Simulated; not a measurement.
# GaN (F-43m): Bi_Ga, q = +1

How does the lattice of GaN (F-43m) respond to Bi_Ga at charge +1, and which states lie at the filling edge? The model is a cell of 54 host atoms with 1 Ga taken out and 1 Bi put in.

Method: plane-wave PAW DFT, r2SCAN; relaxation and single points of a defect supercell at fixed charge in a uniform background.

## 1. The starting structure

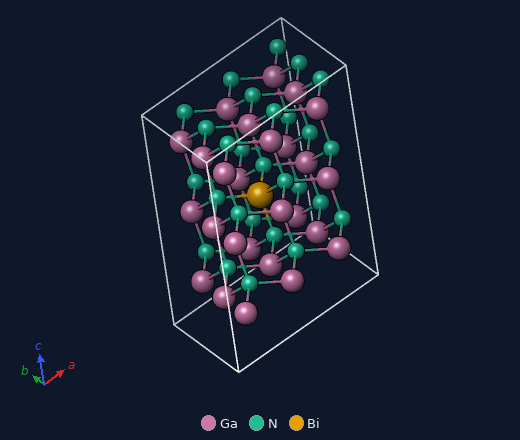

Start, viewed slightly off an axis; gallium pink, nitrogen teal, bismuth orange.

The cell holds 54 atoms: 26 Ga, 27 N and 1 Bi. Cell: a = 9.542 Å, b = 9.542 Å, c = 9.542 Å, α = 60.0°, β = 60.0°, γ = 60.0°. It derives from GaN (space group F-43m). Nearest the centre at fractional (0.333, 0.667, 0.667): Bi35 at 0.00 Å, N30 at 1.95 Å, N18 at 1.95 Å, N34 at 1.95 Å, N36 at 1.95 Å, Ga33 at 3.18 Å, Ga17 at 3.18 Å, Ga29 at 3.18 Å. The cell carries charge +1.

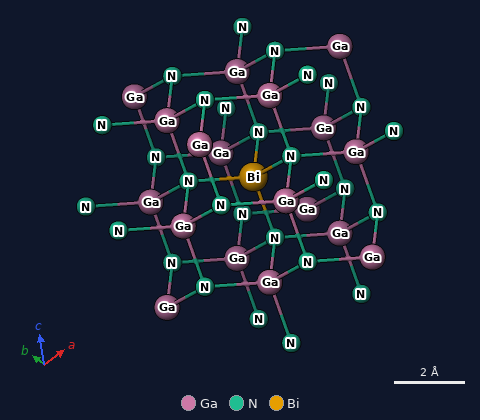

The atoms within 5 Å of the centre.

Coordinates:

```xyz
54
Lattice="0.0000 6.7473 6.7473 6.7473 0.0000 6.7473 6.7473 6.7473 0.0000" Properties=species:S:1:pos:R:3 pbc="T T T"
Ga    0.0000    0.0000    0.0000
N     1.1245    1.1245    1.1245
Ga    2.2491    2.2491    0.0000
N     3.3736    3.3736    1.1245
Ga    4.4982    4.4982    0.0000
N     5.6227    5.6227    1.1245
Ga    2.2491    0.0000    2.2491
N     3.3736    1.1245    3.3736
Ga    4.4982    2.2491    2.2491
N     5.6227    3.3736    3.3736
Ga    6.7473    4.4982    2.2491
N     7.8718    5.6227    3.3736
Ga    4.4982    0.0000    4.4982
N     5.6227    1.1245    5.6227
Ga    6.7473    2.2491    4.4982
N     7.8718    3.3736    5.6227
Ga    8.9964    4.4982    4.4982
N    10.1209    5.6227    5.6227
Ga    0.0000    2.2491    2.2491
N     1.1245    3.3736    3.3736
Ga    2.2491    4.4982    2.2491
N     3.3736    5.6227    3.3736
Ga    4.4982    6.7473    2.2491
N     5.6227    7.8718    3.3736
Ga    2.2491    2.2491    4.4982
N     3.3736    3.3736    5.6227
Ga    4.4982    4.4982    4.4982
N     5.6227    5.6227    5.6227
Ga    6.7473    6.7473    4.4982
N     7.8718    7.8718    5.6227
Ga    4.4982    2.2491    6.7473
N     5.6227    3.3736    7.8718
Ga    6.7473    4.4982    6.7473
N     7.8718    5.6227    7.8718
Bi    8.9964    6.7473    6.7473
N    10.1209    7.8718    7.8718
Ga    0.0000    4.4982    4.4982
N     1.1245    5.6227    5.6227
Ga    2.2491    6.7473    4.4982
N     3.3736    7.8718    5.6227
Ga    4.4982    8.9964    4.4982
N     5.6227   10.1209    5.6227
Ga    2.2491    4.4982    6.7473
N     3.3736    5.6227    7.8718
Ga    4.4982    6.7473    6.7473
N     5.6227    7.8718    7.8718
Ga    6.7473    8.9964    6.7473
N     7.8718   10.1209    7.8718
Ga    4.4982    4.4982    8.9964
N     5.6227    5.6227   10.1209
Ga    6.7473    6.7473    8.9964
N     7.8718    7.8718   10.1209
Ga    8.9964    8.9964    8.9964
N    10.1209   10.1209   10.1209
```

Known beforehand: the electronic dielectric constant, 6.00, and the static one, 10.56, computed on the host (DFPT, PBEsol, on the r2SCAN cell), and a cell off the functional's own equilibrium shifts the ionic part.

The cell's shortest repeat is 9.5 Å.

Spin is on, and the cell's moment is fixed at 1 μB.

## 2. Relaxing the atoms, r2SCAN

Random displacements of about 0.05 Å break the site symmetry at the start, so that the relaxation can reach a distorted minimum if there is one. Forces are taken on a 2×2×2 shifted mesh. The cell holds 1 electron fewer than the neutral one, with a uniform background that keeps it neutral on the whole. The electron count is odd, so at least one spin is unpaired; this run locks the moment at 1 μB.

File qp1_M1.relax/input.yaml:

```yaml
crystal:
  lattice:
    - [0.0, 6.74729083, 6.74729083]
    - [6.74729083, 0.0, 6.74729083]
    - [6.74729083, 6.74729083, 0.0]
  atoms:
    - { symbol: Ga, position: [0.0, 0.0, 0.0] }
    - { symbol: "N", position: [0.08333333, 0.08333333, 0.08333333] }
    - { symbol: Ga, position: [0.0, 0.0, 0.33333333] }
    - { symbol: "N", position: [0.08333333, 0.08333333, 0.41666667] }
    - { symbol: Ga, position: [0.0, 0.0, 0.66666667] }
    - { symbol: "N", position: [0.08333333, 0.08333333, 0.75] }
    - { symbol: Ga, position: [0.0, 0.33333333, 0.0] }
    - { symbol: "N", position: [0.08333333, 0.41666667, 0.08333333] }
    - { symbol: Ga, position: [0.0, 0.33333333, 0.33333333] }
    - { symbol: "N", position: [0.08333333, 0.41666667, 0.41666667] }
    - { symbol: Ga, position: [0.0, 0.33333333, 0.66666667] }
    - { symbol: "N", position: [0.08333333, 0.41666667, 0.75] }
    - { symbol: Ga, position: [0.0, 0.66666667, 0.0] }
    - { symbol: "N", position: [0.08333333, 0.75, 0.08333333] }
    - { symbol: Ga, position: [0.0, 0.66666667, 0.33333333] }
    - { symbol: "N", position: [0.08333333, 0.75, 0.41666667] }
    - { symbol: Ga, position: [0.0, 0.66666667, 0.66666667] }
    - { symbol: "N", position: [0.08333333, 0.75, 0.75] }
    - { symbol: Ga, position: [0.33333333, 0.0, 0.0] }
    - { symbol: "N", position: [0.41666667, 0.08333333, 0.08333333] }
    - { symbol: Ga, position: [0.33333333, 0.0, 0.33333333] }
    - { symbol: "N", position: [0.41666667, 0.08333333, 0.41666667] }
    - { symbol: Ga, position: [0.33333333, 0.0, 0.66666667] }
    - { symbol: "N", position: [0.41666667, 0.08333333, 0.75] }
    - { symbol: Ga, position: [0.33333333, 0.33333333, 0.0] }
    - { symbol: "N", position: [0.41666667, 0.41666667, 0.08333333] }
    - { symbol: Ga, position: [0.33333333, 0.33333333, 0.33333333] }
    - { symbol: "N", position: [0.41666667, 0.41666667, 0.41666667] }
    - { symbol: Ga, position: [0.33333333, 0.33333333, 0.66666667] }
    - { symbol: "N", position: [0.41666667, 0.41666667, 0.75] }
    - { symbol: Ga, position: [0.33333333, 0.66666667, 0.0] }
    - { symbol: "N", position: [0.41666667, 0.75, 0.08333333] }
    - { symbol: Ga, position: [0.33333333, 0.66666667, 0.33333333] }
    - { symbol: "N", position: [0.41666667, 0.75, 0.41666667] }
    - { symbol: Bi, position: [0.33333333, 0.66666667, 0.66666667] }
    - { symbol: "N", position: [0.41666667, 0.75, 0.75] }
    - { symbol: Ga, position: [0.66666667, 0.0, 0.0] }
    - { symbol: "N", position: [0.75, 0.08333333, 0.08333333] }
    - { symbol: Ga, position: [0.66666667, 0.0, 0.33333333] }
    - { symbol: "N", position: [0.75, 0.08333333, 0.41666667] }
    - { symbol: Ga, position: [0.66666667, 0.0, 0.66666667] }
    - { symbol: "N", position: [0.75, 0.08333333, 0.75] }
    - { symbol: Ga, position: [0.66666667, 0.33333333, 0.0] }
    - { symbol: "N", position: [0.75, 0.41666667, 0.08333333] }
    - { symbol: Ga, position: [0.66666667, 0.33333333, 0.33333333] }
    - { symbol: "N", position: [0.75, 0.41666667, 0.41666667] }
    - { symbol: Ga, position: [0.66666667, 0.33333333, 0.66666667] }
    - { symbol: "N", position: [0.75, 0.41666667, 0.75] }
    - { symbol: Ga, position: [0.66666667, 0.66666667, 0.0] }
    - { symbol: "N", position: [0.75, 0.75, 0.08333333] }
    - { symbol: Ga, position: [0.66666667, 0.66666667, 0.33333333] }
    - { symbol: "N", position: [0.75, 0.75, 0.41666667] }
    - { symbol: Ga, position: [0.66666667, 0.66666667, 0.66666667] }
    - { symbol: "N", position: [0.75, 0.75, 0.75] }
  host:
    repeats: [3, 3, 3]
    atoms:
      - { symbol: Ga, position: [0.0, 0.0, 0.0] }
      - { symbol: "N", position: [0.25, 0.25, 0.25] }
total_charge: 1
basis:
  ecutwfc: 500
  xc_grid: 2
hamiltonian:
  xc: r2scan
  pseudopotentials: { kind: paw, paw: { folder: soft_1 } }
kpoints:
  mp_grid: { grid: [2, 2, 2], shift: [0.5, 0.5, 0.5] }
magnetization:
  spin_polarized: true
  initial_magnetization: 1
  spin_locking: { lock_magnetization: hard }
scf:
  occupations: { method: fixed }
  max_iter: 80
output:
  forces: true
  charged_corrections:
    epsilon: 6.0
    static_epsilon: 10.56
    defect_position: [0.333333, 0.666667, 0.666667]
relax:
  f_tol: 0.02
  max_steps: 80
  random_displacement: { amplitude: 0.05, seed: 9687 }
checkpoint:
  write: "../qp1_M1.relax.run"
  compress: false
  write_wavefunctions: true
  write_every: 100000
```

On the command line:

```bash
$ dft run input.yaml --threads 4 --pin off --max-ram 7536MiB --backend cpu --events-out ev --progress --plain --runs-dir out
```

Numbers of over 12 decimals in the logs are rounded to 6 here.

The program printed:

```text
[... repeated set-up lines and file paths are left out, and long positions are rounded to six places ...]
Warning: This run holds its total moment fixed (magnetization.spin_locking.lock_magnetization: hard) and mixes its density by anderson or broyden (scf.mixing.algorithm, typed or taken by auto). [...]
Engine: dft, aarch64-unknown-linux-gnu
Pseudopotentials: kind: paw
Pseudopotential: Ga, paw, valence charge 13, recommended cutoff 500 eV (meta_gga), soft_1/Ga.paw
Pseudopotential: N, paw, valence charge 5, recommended cutoff 500 eV (meta_gga), soft_1/N.paw
Pseudopotential: Bi, paw, valence charge 15, recommended cutoff 500 eV (meta_gga), soft_1/Bi.paw
Functional definition: r2SCAN
  parameter k0 = 0.174
  parameter k1 = 0.065
  parameter a1 = 4.9479
  exchange = r2scan_x(k0 = k0, k1 = k1, a1 = a1)
  correlation = r2scan_c
Crystal: 54 atoms, lattice volume = 614.353 Å³
Basis set: ecut = 500 eV, 15593 PW (Γ), exchange–correlation on 144×144×144 points (8 copies of the dense FFT grid, shifted against one another)
Bands: 298, of which v1, the nominal top of the filled ones, is band 244 counted from 1 (243 counted from 0)
Symmetry: 1 space group operations
k-points: 4 of 8 (time reversal used)
Non-local potential: Ga, projectors of the file, l = 0: 2, l = 1: 2, l = 2: 3, l = 3: 1
Non-local potential: N, projectors of the file, l = 0: 2, l = 1: 2, l = 2: 1
Non-local potential: Bi, projectors of the file, l = 0: 2, l = 1: 2, l = 2: 2, l = 3: 1
PAW form: soft (Blöchl's): semilocal exchange-correlation on the pseudo side does not see the compensation charge
PAW frozen core: Ga, regenerated for the run's functional (the file was generated under x = pbe(κ = 0.804, μ = 0.219515), c = pbe(β = 0.066725))
PAW frozen core: N, regenerated for the run's functional (the file was generated under x = pbe(κ = 0.804, μ = 0.219515), c = pbe(β = 0.066725))
PAW frozen core: Bi, regenerated for the run's functional (the file was generated under x = pbe(κ = 0.804, μ = 0.219515), c = pbe(β = 0.066725))
PAW one-centre angular grid: Ga, 590 points (default); XC on 160 Gauss nodes
PAW one-centre angular grid: N, 302 points (default); XC on 160 Gauss nodes
PAW one-centre angular grid: Bi, 590 points (default); XC on 160 Gauss nodes
Initial density: superposition of atomic densities (chi_scale 0.1, normalization cell, long waves kept (reshape's long-wave potential 0.05 eV rms))
Starting moments: Σ|m| = 1 μB on 54 of 54 sites
Initial wavefunctions: pseudopotential atomic-orbital guess
Functional: x = r2scan, c = r2scan; τ floored in thin density (d = 2e-4 eV/Å³)
SCF iter   1: F=—  HF=-121403.939793 eV  |F-HF|=—  |Δ(HF+E_count)|=         —  Δρ=6.23e-2 (↑6.00e-2 ↓6.23e-2)  dr2=7.53e1  dr2_τ=2.00e0  dr2_m=4.13e-2  M=1.000 μB ∫|m|=1.023 μB  β_m=1.20  ethr=3.10e-3  ⟨swp⟩=5.0  Hψ=6808  notcnv=0  defer=400
preconditioner: auto → Resta (q_TF=auto, 2.625 Å⁻¹)  ε∞=4.3  [insulator: Δε(μ)=0.681 eV  Ē_g=18.190 eV  n_scr=168 (ndim 8)  ℏωp=33.1 eV  f_vac=0.000  ε∞_Penn≈4.3]
spin=Collinear: Resta preconditioning applied to the charge; magnetization (m = ρ↑ − ρ↓) channel mixes plain (no charge-response kernel on spin).
SCF iter   2: F=—  HF=-121390.579740 eV  |F-HF|=—  |Δ(HF+E_count)|=    1.34e1  Δρ=3.89e-2 (↑3.89e-2 ↓3.81e-2)  dr2=2.67e1  dr2_τ=1.06e-1  dr2_m=7.92e-3  M=1.000 μB ∫|m|=1.083 μB  β_m=1.20  ethr=3.10e-3  ⟨swp⟩=2.1  Hψ=4519  notcnv=0  defer=404  κ⁻¹=1.0e0(r=1)
SCF iter   3: F=—  HF=-121387.684772 eV  |F-HF|=—  |Δ(HF+E_count)|=    2.89e0  Δρ=1.73e-2 (↑1.68e-2 ↓1.73e-2)  dr2=4.06e0  dr2_τ=2.36e-2  dr2_m=1.52e-3  M=1.000 μB ∫|m|=1.168 μB  β_m=1.20  ethr=3.10e-3  ⟨swp⟩=3.1  Hψ=4263  notcnv=0  defer=415  κ⁻¹=7.2e-2(r=2)
SCF iter   4: F=—  HF=-121387.485707 eV  |F-HF|=—  |Δ(HF+E_count)|=   1.99e-1  Δρ=9.49e-3 (↑9.49e-3 ↓9.23e-3)  dr2=1.25e0  dr2_τ=1.18e-2  dr2_m=4.29e-4  M=1.000 μB ∫|m|=1.130 μB  β_m=1.20  ethr=8.35e-4  ⟨swp⟩=2.0  Hψ=2636  notcnv=0  defer=419  κ⁻¹=9.8e-3(r=3)
SCF iter   5: F=—  HF=-121387.395438 eV  |F-HF|=—  |Δ(HF+E_count)|=   9.03e-2  Δρ=2.57e-3 (↑2.57e-3 ↓2.26e-3)  dr2=6.93e-2  dr2_τ=5.94e-4  dr2_m=6.05e-4  M=1.000 μB ∫|m|=1.090 μB  β_m=1.20  ethr=2.56e-4  ⟨swp⟩=3.0  Hψ=3952  notcnv=0  defer=419  κ⁻¹=3.4e-4(r=4)
SCF iter   6: F=—  HF=-121387.432227 eV  |F-HF|=—  |Δ(HF+E_count)|=   3.68e-2  Δρ=1.91e-3 (↑1.63e-3 ↓1.91e-3)  dr2=3.37e-2  dr2_τ=1.82e-4  dr2_m=1.67e-4  M=1.000 μB ∫|m|=1.112 μB  β_m=1.20  ethr=1.42e-5  ⟨swp⟩=2.5  Hψ=3289  notcnv=0  defer=420  κ⁻¹=2.1e-4(r=5)
SCF iter   7: F=—  HF=-121387.453917 eV  |F-HF|=—  |Δ(HF+E_count)|=   2.17e-2  Δρ=7.07e-4 (↑7.07e-4 ↓5.40e-4)  dr2=5.41e-3  dr2_τ=4.15e-5  dr2_m=1.28e-4  M=1.000 μB ∫|m|=1.118 μB  β_m=1.20  ethr=6.93e-6  ⟨swp⟩=3.1  Hψ=3934  notcnv=0  defer=420  κ⁻¹=8.9e-5(r=6)
SCF iter   8: F=—  HF=-121387.454535 eV  |F-HF|=—  |Δ(HF+E_count)|=   6.18e-4  Δρ=1.60e-4 (↑1.60e-4 ↓1.60e-4)  dr2=2.99e-4  dr2_τ=4.69e-6  dr2_m=5.04e-6  M=1.000 μB ∫|m|=1.107 μB  β_m=1.20  ethr=1.11e-6  ⟨swp⟩=2.0  Hψ=4308  notcnv=0  defer=420  κ⁻¹=9.1e-6(r=7)
SCF iter   9: F=—  HF=-121387.454983 eV  |F-HF|=—  |Δ(HF+E_count)|=   4.48e-4  Δρ=9.97e-5 (↑9.62e-5 ↓9.97e-5)  dr2=1.01e-4  dr2_τ=1.20e-6  dr2_m=5.88e-7  M=1.000 μB ∫|m|=1.109 μB  β_m=1.20  ethr=6.14e-8  ⟨swp⟩=2.0  Hψ=3762  notcnv=0  defer=420  κ⁻¹=1.6e-6(r=8)
[...]
relax step   5: F+E_penalty+E_count = -121391.38312009 eV  Δ(F+E_penalty+E_count) = -3.306e-7 eV  max|allowed force component| = 7.541e-3 eV/Å  Δτ_max = 0.0000 Å  (4 SCF iters, accepted)
NSCF: frozen V_eff on 4 k-points
the band table was solved once a step of the walk had ended and its energy, with any forces and stress, was formed, with the checks that follow a solve (9368 applications of the Hamiltonian). They found nothing against the state; [...]
iter 1 solved again at ethr=6.41e-12 eV; its pass at ethr=3.10e-3 eV (dr2=3.12e-8 eV) is discarded
SCF iter   1: F=—  HF=-121391.383120 eV  |F-HF|=—  |Δ(HF+E_count)|=         —  Δρ=1.44e-6 (↑1.44e-6 ↓1.33e-6)  dr2=3.12e-8  dr2_τ=1.39e-10  dr2_m=2.04e-10  M=1.000 μB ∫|m|=1.231 μB  β_m=1.20  ethr=6.41e-12  ⟨swp⟩=1.0  Hψ=6624  notcnv=0
SCF iter   2: F=-121391.383120 eV  HF=-121391.383120 eV  |F-HF|=2.18e-9  |Δ(HF+E_count)|=   2.36e-9  Δρ=1.05e-6 (↑1.03e-6 ↓1.05e-6)  dr2=1.91e-8  dr2_τ=6.78e-11  dr2_m=1.02e-11  M=1.000 μB ∫|m|=1.231 μB  ethr=6.41e-12  ⟨swp⟩=2.0  Hψ=4364  notcnv=0
SCF 6 converged in 2 iterations: F = -121391.383120 eV  dr2 = 1.91e-8
NSCF: frozen V_eff on 4 k-points
the band table was solved once a step of the walk had ended and its energy, with any forces and stress, was formed, with the checks that follow a solve (7076 applications of the Hamiltonian). They found nothing against the state; [...]
SCF converged after 2 iterations
Stability not checked: this state was not tested for a lower state beside it, because the mixer in use, unlike msr1, does not test its closes by its own steps (another_mixer; see scf.mixing.algorithm and scf.lower_state_search)
Magnetization: 1.0000 μB (244.0000 up, 243.0000 down)
Absolute magnetization: 1.2243 μB (∫|ρ↑−ρ↓|, with the PAW one-centre terms)
Spin contamination: 0.0092 ħ² per cell (⟨S²⟩ above its minimum at these occupations)
Per-site moments (μB) at R_I (Å): [(-3.774001002018069e-6, 0.802305), (-0.000114038, 0.801938), (-2.0917190039386127e-6, 0.802327), [... 51 left out ...]
Free energy (F): -121391.383120 eV
Harris-Foulkes:  -121391.383120 eV  (|F-HF|=2.18e-9)
Internal energy: -121391.383120 eV  (E = F + TS)
E sigma→0 (E₀):  -121391.383120 eV
Fermi energy:    11.192188 (↑ 11.192188, ↓ 9.741441) eV
--- Per-component energies (eV) ---
  E_band       = -318.801181
  E_kinetic    = 6638.720354
  E_local      = -37756.172868  (includes V_loc(G=0)·N_el)
  E_nonlocal   = -932.147051
  E_hartree    = 23729.565633
  E_xc         = -3207.896392
  E_vxc        = -3859.385195  (∫ρ·V_xc dr)
  E_paw        = -66496.015674  (= ΣΔE_a)
  E_vpaw       = -12080.865417  (= ΣTr[D̂ρ^β])
  E_aug_tail   = 0.000609  (compensation charges beyond the density's cutoff)
  E_vtau       = 211.917119  (kinetic-family band-sum trace: ∫τ·v_τ [+ j·A + Jᵃ·Aᵃ] dr)
  E_ewald      = -43350.535145
  E_core_change = -16.902587  (= ΣΔE_core)
  E_smearing   = -0.000000  (= −TS)
  E_closure    = 0.000000  (closes the sum)
  E_deformation_potential = 18.432929  (in the stress; not in F)
  Σ components = -121391.383120   (vs F -121391.383120, Δ=0.00e0)
--- Forces (eV/Å), atoms counted from 1 ---
  atom   1  Ga     0.00195310    -0.00251544    -0.00157408
  atom   2  N      0.00090023     0.00006147     0.00196641
  [... 14 atoms left out ...]
  atom  17  Ga    -0.00331142     0.00074359    -0.00032238
  atom  18  N     -0.00128405    -0.00016477     0.00025625
  [... 6 atoms left out ...]
  atom  25  Ga     0.00237850     0.00240038    -0.00310335
  [... 3 atoms left out ...]
  atom  29  Ga     0.00015577    -0.00428880     0.00192470
  atom  30  N     -0.00162341    -0.00032710    -0.00257466
  [... 2 atoms left out ...]
  atom  33  Ga     0.00032467     0.00071490    -0.00307275
  atom  34  N     -0.00044288    -0.00182981    -0.00162820
  atom  35  Bi    -0.00267166    -0.00434323    -0.00515646
  atom  36  N      0.00754233     0.00598594     0.00607749
  [... 10 atoms left out ...]
  atom  47  Ga    -0.00116750     0.00101180     0.00145898
  [... 7 atoms left out ...]
  max |Σ_I F_I| component: 6.90e-4 eV/Å
--- Charged-cell corrections in eV (Makov–Payne, q = +1.000 e, ε = 10.560) ---
  F (periodic)     = -121391.383120  (uncorrected; the corrections below are reported, never added to it)
  E_corr1          = +0.231646  (monopole, q²α_M/2εL)
  F Makov-Payne    = -121391.151474  (F + E_corr1; no measured alignment; for a localised charge, not one spread in a band: unchecked)
  no potential alignment in this run, which stands beside a crystal: run the host's input off dft write-host-input, and read the two finished runs by dft place-levels (neither reads a slab, a wire or a sheet, whose cell leaves a vacuum)
--- Band table (eV; the first three rows and the last of 8) ---
  k-point 0 ↑: bands = ["-13.3138", "-13.3136", "-13.3133", "-13.1561", [... 290 left out ...] "19.2005", "19.4596", "19.9509", "19.9515"]
  k-point 1 ↑: bands = ["-13.3138", "-13.3136", "-13.3133", "-13.1561", [... 290 left out ...] "18.9404", "19.2378", "19.5478", "19.6831"]
  [... further k-points left out ...]
--- Relaxed structure (5 steps of the walk, 5 accepted, 0 SCFs on fresh bases) ---
  F+E_penalty+E_count = -121391.38312009 eV   max|allowed force component| = 7.541e-3 eV/Å
  atoms:
    - { symbol: Ga, position: [-0.000322, 0.000340, 0.000782] }
    - { symbol: N, position: [0.083620, 0.083191, 0.083630] }
    [... 14 atoms left out ...]
    - { symbol: Ga, position: [-0.005477, 0.665610, 0.666030] }
    - { symbol: N, position: [0.054701, 0.759460, 0.759895] }
    [... 6 atoms left out ...]
    - { symbol: Ga, position: [0.332416, 0.327737, 0.007853] }
    [... 3 atoms left out ...]
    - { symbol: Ga, position: [0.332347, 0.327802, 0.666040] }
    - { symbol: N, position: [0.426223, 0.388024, 0.759859] }
    [... 2 atoms left out ...]
    - { symbol: Ga, position: [0.332352, 0.665604, 0.328227] }
    - { symbol: N, position: [0.426238, 0.759440, 0.388421] }
    - { symbol: Bi, position: [0.333492, 0.666779, 0.667176] }
    - { symbol: N, position: [0.426505, 0.759716, 0.760141] }
    [... 10 atoms left out ...]
    - { symbol: Ga, position: [0.674221, 0.327727, 0.666057] }
    [... 7 atoms left out ...]
```

Wall time 10 min (4 threads of Arm Neoverse V2, shared host); peak memory 6.1 GiB.

(Continued in part 2 of 2.)

[Logs are printed without paths, hosts, clocks, repeated set-up lines and the standing remarks that a program may print on its own settings, such as how far it seeks lower states.]

[Hosts, paths, dates, database ids (printed as entryN), source tags and the programs' standing remarks are cut or masked in the printed files.]

[A defect's name tells the site on which it was built; relaxed atoms can leave that site.]

[For some hosts the program warned that the k-mesh of the response run may be too coarse for force constants and the static dielectric constant; such warnings are not shown here.]
